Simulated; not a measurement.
## P_Mg in MgF2 (P4_2/mnm): charge-transition levels and formation energies

Wanted: the transition levels of a substitutional impurity in MgF2 (P4_2/mnm), from a cell of 72 host atoms with 1 Mg taken out and 1 P put in.

Program: an electronic-structure code. Level of theory: place-levels on PBEsol runs: charge-transition levels and formation energies with image-charge correction and potential alignment at the atomic sites; PAW set soft_1. Results are calculated unless marked as measured.

## 1. The structure

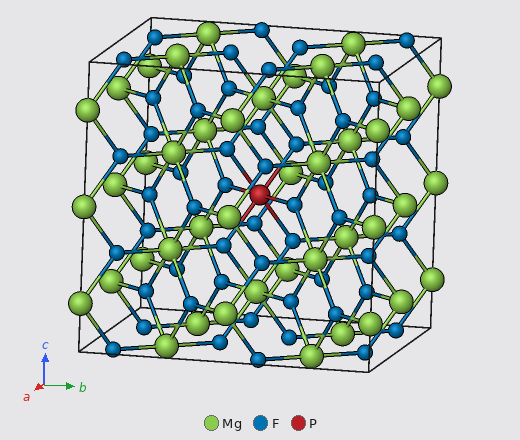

The starting structure, seen slightly off an axis (magnesium green, fluorine blue, phosphorus red). Some periodic images of atoms are drawn too.

The cell holds 72 atoms: 23 Mg, 48 F and 1 P. Its edges and angles: a = 9.279 Å, b = 9.279 Å, c = 9.191 Å, α = 90.0°, β = 90.0°, γ = 90.0°. It derives from MgF2 (space group P4_2/mnm). Nearest the centre at fractional (0.500, 0.500, 0.667): P68 at 0.00 Å, F15 at 1.99 Å, F71 at 1.99 Å, F28 at 2.00 Å, F54 at 2.00 Å, F34 at 2.00 Å, F48 at 2.00 Å, Mg62 at 3.06 Å.

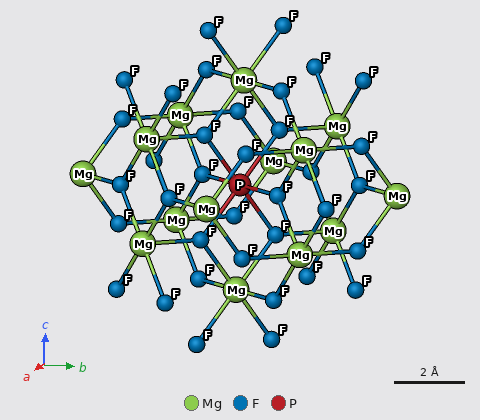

The atoms within 5 Å of the centre.

The host's dielectric constants go in as inputs: (2.03, 2.03, 2.06) for the electrons alone, (5.73, 5.73, 4.84) with the ions, from a response run on this crystal (DFPT, PBEsol) at that run's own cell.

The cell's shortest repeat is 9.2 Å.

## 2. Charge states

Levels follow from differences of total energies between charge states, each relaxed by itself.

Each atom starts 0.05 Å or so off its site in a random direction: a symmetric start keeps its symmetry, and would miss off-centre moves and Jahn–Teller distortions. Forces are taken at one point at (¼, ¼, ¼). The cell holds 1 electron more than the neutral one, with a uniform background that keeps it neutral on the whole.

The sampling was tested on the host first: at the k-points planned (1x1x1 shifted 0.25 0.25 0.25) its energy lies 0.000 eV an atom from the dense-mesh value, under the bound of 0.02 eV set for this test; that bounds the host's error, not the defect's.

One of the inputs; charge, spin and start change from state to state.

File qm1.relax/input.yaml:

```yaml
crystal:
  lattice:
    - [9.27873723, 0.0, 0.0]
    - [0.0, 9.27873723, 0.0]
    - [0.0, 0.0, 9.19092355]
  atoms:
    - { symbol: Mg, position: [0.25, 0.25, 0.16666667] }
    - { symbol: Mg, position: [0.0, 0.0, 0.0] }
[... 4 atom lines left out ...]
    - { symbol: Mg, position: [0.25, 0.25, 0.5] }
[... 5 atom lines left out ...]
    - { symbol: Mg, position: [0.25, 0.25, 0.83333333] }
[... 1 atom line left out ...]
    - { symbol: F, position: [0.34826869, 0.34826869, 0.66666667] }
[... 9 atom lines left out ...]
    - { symbol: Mg, position: [0.25, 0.75, 0.5] }
[... 2 atom lines left out ...]
    - { symbol: F, position: [0.40173131, 0.59826869, 0.5] }
[... 4 atom lines left out ...]
    - { symbol: F, position: [0.34826869, 0.84826869, 0.66666667] }
    - { symbol: F, position: [0.40173131, 0.59826869, 0.83333333] }
    - { symbol: F, position: [0.15173131, 0.65173131, 0.66666667] }
[... 7 atom lines left out ...]
    - { symbol: Mg, position: [0.75, 0.25, 0.5] }
[... 4 atom lines left out ...]
    - { symbol: F, position: [0.59826869, 0.40173131, 0.5] }
    - { symbol: Mg, position: [0.75, 0.25, 0.83333333] }
[... 1 atom line left out ...]
    - { symbol: F, position: [0.84826869, 0.34826869, 0.66666667] }
[... 1 atom line left out ...]
    - { symbol: F, position: [0.65173131, 0.15173131, 0.66666667] }
    - { symbol: F, position: [0.59826869, 0.40173131, 0.83333333] }
[... 1 atom line left out ...]
    - { symbol: Mg, position: [0.5, 0.5, 0.0] }
[... 4 atom lines left out ...]
    - { symbol: Mg, position: [0.75, 0.75, 0.5] }
    - { symbol: Mg, position: [0.5, 0.5, 0.33333333] }
[... 4 atom lines left out ...]
    - { symbol: Mg, position: [0.75, 0.75, 0.83333333] }
    - { symbol: P, position: [0.5, 0.5, 0.66666667] }
[... 2 atom lines left out ...]
    - { symbol: F, position: [0.65173131, 0.65173131, 0.66666667] }
    - { symbol: F, position: [0.59826869, 0.90173131, 0.83333333] }
  host:
    repeats: [2, 2, 3]
    atoms:
      - { symbol: Mg, position: [0.5, 0.5, 0.5] }
      - { symbol: Mg, position: [0.0, 0.0, 0.0] }
      - { symbol: F, position: [0.69653738, 0.69653738, 0.0] }
      - { symbol: F, position: [0.80346262, 0.19653738, 0.5] }
      - { symbol: F, position: [0.30346262, 0.30346262, 0.0] }
      - { symbol: F, position: [0.19653738, 0.80346262, 0.5] }
total_charge: -1
basis:
  ecutwfc: 420
  xc_grid: 2
hamiltonian:
  xc: pbesol
  pseudopotentials: { kind: paw, paw: { folder: soft_1 }, xc_functional: pbe }
kpoints:
  mp_grid: { grid: [1, 1, 1], shift: [0.25, 0.25, 0.25] }
scf:
  occupations: { method: fixed }
  max_iter: 60
output:
  forces: true
  charged_corrections:
    epsilon: [2.03, 2.03, 2.06]
    static_epsilon: [5.73, 5.73, 4.84]
    defect_position: [0.5, 0.5, 0.666667]
relax:
  f_tol: 0.02
  max_steps: 80
  random_displacement: { amplitude: 0.05, seed: 5015 }
checkpoint:
  write: "../qm1.relax.run"
  compress: false
  write_wavefunctions: true
  write_every: 100000
```

The run is started by

```
$ dft run input.yaml --threads 4 --pin off --max-ram 15073MiB --backend cpu --events-out ev --progress --plain --runs-dir out
```

Defect states can disperse in a cell of this size, so the energy is taken again at a 2×2×2 shifted mesh, on the relaxed structure.

The run of this state that the levels use, under PBEsol:

File qm1.point/input.yaml:

```yaml
crystal:
  checkpoint: "../qm1.relax.run"
  host: checkpoint
total_charge: -1
basis:
  ecutwfc: 420
  xc_grid: 2
hamiltonian:
  xc: pbesol
  pseudopotentials: { kind: paw, paw: { folder: soft_1 }, xc_functional: pbe }
kpoints:
  mp_grid: { grid: [2, 2, 2], shift: [0.5, 0.5, 0.5] }
scf:
  occupations: { method: fermi_dirac, width: 0.01 }
  max_iter: 60
output:
  forces: true
  eigenvalues: true
  charged_corrections:
    epsilon: [2.03, 2.03, 2.06]
    static_epsilon: [5.73, 5.73, 4.84]
    defect_position: [0.5, 0.5, 0.666667]
  eigenstates: { localisation: true }
  populations: true
  band_densities: [{ bands: [v1, v1] }, { bands: [c1, c1] }]
  write_density: true
  write_potential: true
  volumetric_format: npy
  elf: true
checkpoint:
  read: "../qm1.relax.run"
  write: "../qm1.point.run"
  compress: false
  write_wavefunctions: false
  write_every: 100000
```

Relaxations under PBEsol at one point at (¼, ¼, ¼); times on 4 threads of Arm Neoverse V1, shared host:

```csv
charge,moment (μB),occupations,outcome,steps,largest displacement against the far atoms (Å),time
−1,0,fixed,converged,13,0.94,2.9 min
0,1,fixed,converged,9,0.48,3.9 min
+1,0,fixed,converged,13,0.29,2.7 min
+2,1,fixed,not converged,-,-,2 min
+2,1,fermi-dirac,converged,12,0.36,6.1 min
```

Single points under PBEsol at a 2×2×2 shifted mesh; times on 4 threads of Arm Neoverse V1, shared host:

```csv
charge,moment (μB),occupations,outcome,time
−1,0,fermi-dirac,converged,86 s
0,1,fermi-dirac,converged,3.2 min
+1,0,fermi-dirac,converged,81 s
+2,1,fermi-dirac,converged,3.3 min
```

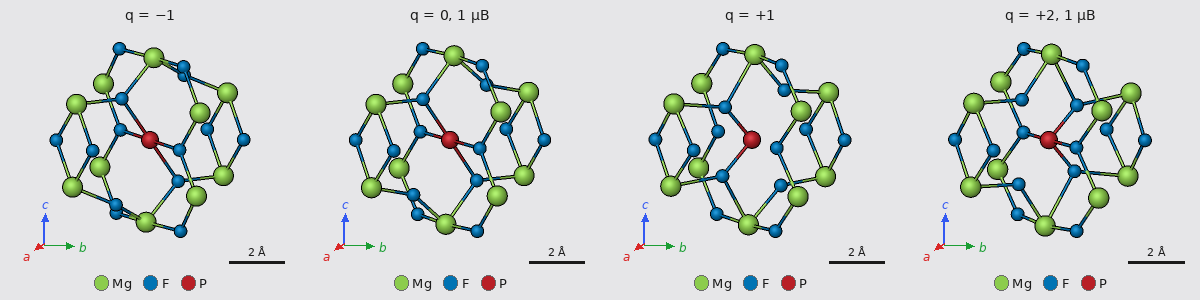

The structures near the centre after relaxation with PBEsol, by charge.

Distances (Å) from P68 to the nearest atoms after relaxation with PBEsol:

```csv
charge,moment (μB),1.,2.,3.,4.,5.,6.
−1,0,F 2.06,F 2.06,F 2.09,F 2.09,F 2.85,F 2.85
0,1,F 1.98,F 2.00,F 2.01,F 2.02,F 2.47,F 2.47
+1,0,F 1.76,F 1.76,F 1.90,F 2.01,F 2.19,F 2.19
+2,1,F 1.67,F 1.67,F 1.76,F 1.76,F 1.98,F 1.98
```

## 3. Placing the levels, PBEsol

A charged cell interacts with its images and the background, and its potential has another zero than the host's. place-levels removes the first by a point-charge model, screened by the static dielectric constant since the ions have relaxed around the charge, and the second by comparing potentials at atoms far from the defect.

The host is a run of the defect-free crystal in the same cutoffs, grids and k-points, so that basis and sampling errors cancel in part in the differences. Its band edges come from a run of the primitive cell that searches the zone for them. The host is run in a cell of 18 atoms on a matching mesh. Chemical potentials are energies per atom of Mg (hcp) and P (black phosphorus), run with the same functional and cutoff.

File levels.point.yaml:

```yaml
host:
  run: host.point.run
  levels_from: { run: edges.point.run }
states: [qm1.point.run, q0_M1.point.run, qp1.point.run, qp2_M1.point.run]
geometry_from:
  qm1.point.run: qm1.relax.run
  q0_M1.point.run: q0_M1.relax.run
  qp1.point.run: qp1.relax.run
  qp2_M1.point.run: qp2_M1.relax_smeared.run
  host.point.run: host.relax.run
chemical_potentials:
  Mg:
    energy: -1912.054729
    dataset: "<sha256 of the dataset>"
  P:
    energy: -740.035429
    dataset: "<sha256 of the dataset>"
epsilon: [2.03, 2.03, 2.06]
static_epsilon: [5.73, 5.73, 4.84]
vertical:
  - { from: qm1.point.run, to: qm1.point_neutral.run }
  - { from: qp1.point.run, to: qp1.point_neutral.run }
  - { from: qp2_M1.point.run, to: qp2_M1.point_neutral.run }
```

The run is started by

```
$ dft place-levels levels.point.yaml -- --threads 4 --pin off --max-ram 15073MiB
```

Numbers of over 12 decimals in the logs are rounded to 6 here.

Output:

```text
[... repeated set-up lines and file paths are left out, and long positions are rounded to six places ...]
(+2/+1) 1.443 eV above the valence edge, 5.444 eV under the conduction edge
(+1/0) 4.780 eV above the valence edge, 2.107 eV under the conduction edge
(0/-1) 5.779 eV above the valence edge, 1.108 eV under the conduction edge
formation energy of charge +2: +2.226 eV with the Fermi level at the valence edge
formation energy of charge +1: +3.669 eV with the Fermi level at the valence edge
formation energy of charge 0: +8.449 eV with the Fermi level at the valence edge
formation energy of charge -1: +14.228 eV with the Fermi level at the valence edge
vertical -1 to 0: no energy, since no alignment is typed
  the change from vertical[0].from (qm1.point.run) to vertical[0].to (qm1.point_neutral.run): by its potential at epsilon [2.03, 2.03, 2.06] it stands at 0.500 0.500 0.667, with an rms radius of about 1.7 Å (0.9 0.9 1.1 Å across the planes of the cell's [...]
vertical +1 to 0: no energy, since no alignment is typed
  the change from vertical[1].from (qp1.point.run) to vertical[1].to (qp1.point_neutral.run): by its potential at epsilon [2.03, 2.03, 2.06] it stands at 0.564 0.429 0.667, with an rms radius of about 4.3 Å (2.4 2.5 2.5 Å across the planes of the cell's [...]
vertical +2 to 0: no energy, since no alignment is typed
  the change from vertical[2].from (qp2_M1.point.run) to vertical[2].to (qp2_M1.point_neutral.run): by its potential at epsilon [2.03, 2.03, 2.06] it stands at 0.506 0.494 0.666, with an rms radius of about 3.8 Å (2.2 2.2 2.2 Å across the planes of the cell's [...]
  edges by pbesol of host.levels_from (edges.point.run), its mesh sampled to repeats of 27.57 Å (the valence edge +0.099 eV and the conduction edge -0.585 eV from those of the host's own run), gap 6.887 eV; the host is sampled to repeats of 26.12 Å
  the defect's cells are sampled to repeats of 26.12 Å, like sampling
  charge +2: -83260.9367 eV with its correction of +1.551 eV, at epsilon [5.73, 5.73, 4.84], aligned at sites: -0.0383 eV, mean over 37 atomic sites at or beyond 4.60 Å from the defect at [0.5000, 0.5000, 0.6667], with +0.000000 for the charge's moments and [...]
  charge +1: -83257.2889 eV with its correction of +0.418 eV, at epsilon [5.73, 5.73, 4.84], aligned at sites: +0.0110 eV, mean over 37 atomic sites at or beyond 4.60 Å from the defect at [0.5000, 0.5000, 0.6667], with +0.000000 for the charge's moments and [...]
  charge 0: +0.000 eV for its dipole among its images, +0.000 omitted
  charge -1: -83242.3198 eV with its correction of +0.332 eV, at epsilon [5.73, 5.73, 4.84], aligned at sites: +0.0750 eV, mean over 37 atomic sites at or beyond 4.60 Å from the defect at [0.5000, 0.5000, 0.6667], with -0.058105 for the charge's moments and [...]
  of states[3] (qp2_M1.point.run): it parts from the run at its places by a charge that spreads by about 2.2 Å along one vector (1.6 Å or more is wide), by its potential at epsilon [2.03, 2.03, 2.06], taken for that of held ions (one typed too small widens [...]
  of states[2] (qp1.point.run): it parts from the run at its places by a charge that spreads by about 2.5 Å along one vector (1.6 Å or more is wide), by its potential at epsilon [2.03, 2.03, 2.06], taken for that of held ions (one typed too small widens it), [...]
  of states[1] (q0_M1.point.run): its alignment with the host at atomic sites is doubtful: the mean over the far sites moves by +0.0691 eV from their farther parts to their nearer, more than 0.05 eV. [...]
  of states[0] (qm1.point.run): its alignment with the host at atomic sites is doubtful: the mean over the far sites moves by +0.1055 eV from their farther parts to their nearer, more than 0.05 eV. [...]
  of vertical[0].from (qm1.point.run): its displacements don't fall off away from the defect: farther atoms stand 0.026 Å off the host's places. [...]
  of vertical[0].to (qm1.point_neutral.run): its displacements don't fall off away from the defect: farther atoms stand 0.026 Å off the host's places. [...]
  of vertical[1].from (qp1.point.run): its displacements don't fall off away from the defect: farther atoms stand 0.027 Å off the host's places. [...]
  of vertical[1].to (qp1.point_neutral.run): its displacements don't fall off away from the defect: farther atoms stand 0.027 Å off the host's places. [...]
  of vertical[2].from (qp2_M1.point.run): its displacements don't fall off away from the defect: farther atoms stand 0.03 Å off the host's places. [...]
  of vertical[2].to (qp2_M1.point_neutral.run): its displacements don't fall off away from the defect: farther atoms stand 0.03 Å off the host's places. [...]
```

It took 0.51 s on 4 threads of Arm Neoverse V1, shared host.

Levels between the charges placed, in eV above the valence top:

```csv
,gap (eV),(+2/+1),(+1/0),(0/−1)
PBEsol,6.89,1.44,4.78,5.78
```

Corrections by state:

```csv
charge,moment (μB),image terms and alignment (eV),band filling (eV),ε used,"over the lowest of its charge, as the program ranks them, band filling apart (eV)"
+2,1.0,1.551,-,"principal values (4.84, 5.73, 5.73)",0.000
+1,0.0,0.418,-,"principal values (4.84, 5.73, 5.73)",0.000
0,1.0,0.000,-,-,0.000
−1,0.0,0.332,-,"principal values (4.84, 5.73, 5.73)",0.000
```

The charged structures listed were also run neutral, and place-levels reads from each pair, by the potential or the spins, how wide the charge is by which they differ; that can be the carrier of either run.

```csv
charge,rms radius (Å),spread where it is widest against the cell (Å),wide from (Å),reading
+2,3.8,2.23,1.59,wide
+1,4.3,2.55,1.59,wide
−1,1.7,1.12,1.59,narrow
```

The neutral runs of these pairs need not share the spin of the lowest neutral state, and very wide values only mean spread over the cell.

From the program's caveats on the states, each cut to its opening words:

- charge +2 (1 μB): it parts from the run at its places by a charge that spreads by about 2.2 Å along one vector (1.6 Å or more is wide), by its potential at epsilon [2.03, 2.03, [...]
- charge +2 (1 μB): its alignment with the host at atomic sites is doubtful: the mean over the far sites moves by +0.1366 eV from their farther parts to their nearer, more than [...]
- charge +2 (1 μB): its displacements don't fall off away from the defect: farther atoms stand 0.03 Å off the host's places
- charge +2 (1 μB), 0 (1 μB): flagged: stability check not made
- charge +1: it parts from the run at its places by a charge that spreads by about 2.5 Å along one vector (1.6 Å or more is wide), by its potential at epsilon [2.03, 2.03, [...]
- charge +1: its alignment with the host at atomic sites is doubtful: the mean over the far sites moves by +0.0731 eV from their farther parts to their nearer, more than [...]
- charge +1: the far atoms show a dipole or second moment of the defect's charge, for which the correction takes or leaves out 0.07 eV: further moments aren't read, and the [...]
- charge +1: its displacements don't fall off away from the defect: farther atoms stand 0.027 Å off the host's places
- charge 0 (1 μB): its alignment with the host at atomic sites is doubtful: the mean over the far sites moves by +0.0691 eV from their farther parts to their nearer, more than [...]
- charge −1: its alignment with the host at atomic sites is doubtful: the mean over the far sites moves by +0.1055 eV from their farther parts to their nearer, more than [...]
- charge −1: the far atoms show a dipole or second moment of the defect's charge, for which the correction takes or leaves out 0.058 eV: further moments aren't read, and [...]
- charge −1: its displacements don't fall off away from the defect: farther atoms stand 0.026 Å off the host's places

The host's formation energy from the elements is -3.531 eV per atom; it sets how far the chemical potentials can move.

Limit set by the element alone; other compounds of these elements are not counted. Chemical potentials from the elements' reference states: F 0.00 eV, Mg -10.59 eV, P 0.00 eV. Formation energy by charge state (F-rich; gap 6.89 eV):

```csv
charge,at valence top (eV),at conduction bottom (eV),correction included (eV)
+2,-8.37,5.41,1.55
+1,-6.92,-0.04,0.42
0,-2.14,-2.14,0.00
−1,3.64,-3.25,0.33
```

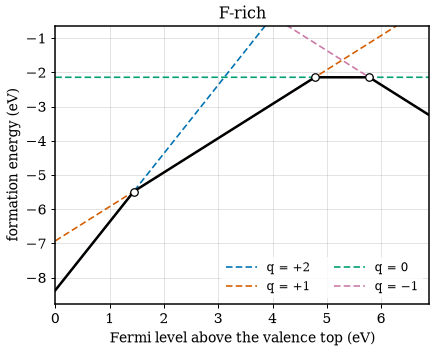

Formation energy against Fermi level; the thick line follows the lowest charge state and circles mark the transition levels.

Limit set by the element alone; other compounds of these elements are not counted. Chemical potentials from the elements' reference states: Mg 0.00 eV, F -5.30 eV, P 0.00 eV. Formation energies (Mg-rich), with the Fermi level at the valence top and at the conduction bottom (gap 6.89 eV):

```csv
charge,at valence top (eV),at conduction bottom (eV),correction included (eV)
+2,2.23,16.00,1.55
+1,3.67,10.56,0.42
0,8.45,8.45,0.00
−1,14.23,7.34,0.33
```

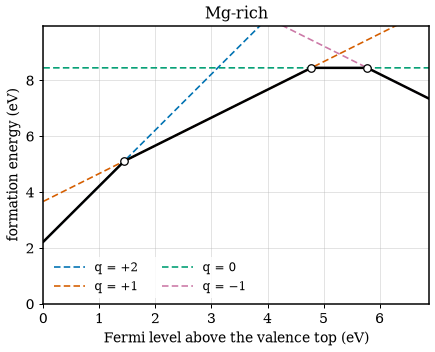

Formation energy against Fermi level; the thick line follows the lowest charge state and circles mark the transition levels.

## 4. Outcome

* gap of the host: 6.89 eV (PBEsol)
* level (plus 2/plus 1): 1.44 eV above the valence top
* level (plus 1/0): 4.78 eV above the valence top
* level (0/minus 1): 5.78 eV above the valence top
* lowest of the charges placed, just above the valence top (0.02 eV): +2
* lowest of the charges placed, just below the conduction bottom (0.02 eV): −1
* lowest formation energy at mid-gap of the charges run, F-rich: -3.48 eV
* lowest formation energy at mid-gap of the charges run, Mg-rich: 7.11 eV

Of the charges placed (−1, 0, +1 and +2), the lowest changes at 1.44 eV (+2/+1), 4.78 eV (+1/0) and 5.78 eV (0/−1) above the valence top, in a gap of 6.89 eV. Charges above +2 and below −1 were not placed, so these runs say nothing of levels that involve them. States placed: +2 at 1 μB; +1 at 0 μB; 0 at 1 μB; −1 at 0 μB. Other spin states or structures, where not listed, weren't placed. Corrections reach 1.6 eV, so the cell is small for these charges and their levels are rough. P is taken at its element; compounds, which aren't counted here, bound the chemical potentials and would shift these formation energies. The lowest formation energy (F-rich) is negative across the gap, so the defect would form by itself: these chemical potentials lie beyond what competing compounds allow, or the host is unstable against it. The program doubts the alignment of potentials for at least one state, a sign that the cell is small. Limits: PBEsol makes the gap too small and tends to spread out bound carriers; where a gas molecule sets a chemical potential or the host's formation energy, its binding is uncorrected.

[Logs are printed without paths, hosts, clocks, repeated set-up lines and the standing remarks that a program may print on its own settings, such as how far it seeks lower states.]

[Hosts, paths, dates, database ids (printed as entryN), source tags and the programs' standing remarks are cut or masked in the printed files.]

[Where a table of states has a column of steps, it counts the stored structures, which are thinned; the runs took as many ionic steps or more.]

[A defect's name tells the site on which it was built; relaxed atoms can leave that site.]

[For some hosts the program warned that the k-mesh of the response run may be too coarse for force constants and the static dielectric constant; such warnings are not shown here.]
